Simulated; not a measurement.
# Vibrational modes of CdTe

CdTe in the hexagonal space group P6₃mc. The arrows show how the atoms move in two of the vibrations at the zone centre; half a period later all arrows turn round. Modes computed with LDA by linear response (a plane-wave cutoff of 420 eV and 9 × 9 × 6 k-points), at the computed lattice constants.

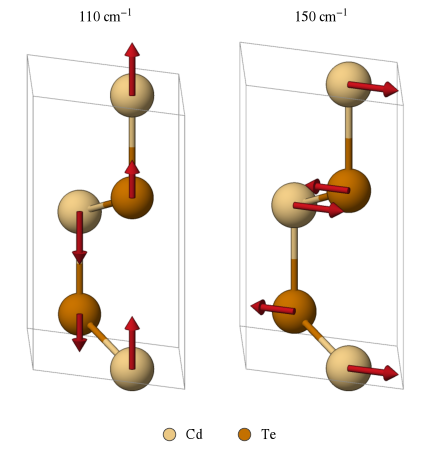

The mode at 110 cm⁻¹: Cd has 63 % of the kinetic energy. The mode at 150 cm⁻¹ is twofold, so the motion can also point elsewhere; in it Cd has 53 % of the kinetic energy.

Run time: 1.9 min on 4 threads of Arm Neoverse V2, shared host (DFPT phonons, LDA, CdTe, 4 atoms, k-mesh 9×9×6, cutoff 420 eV).
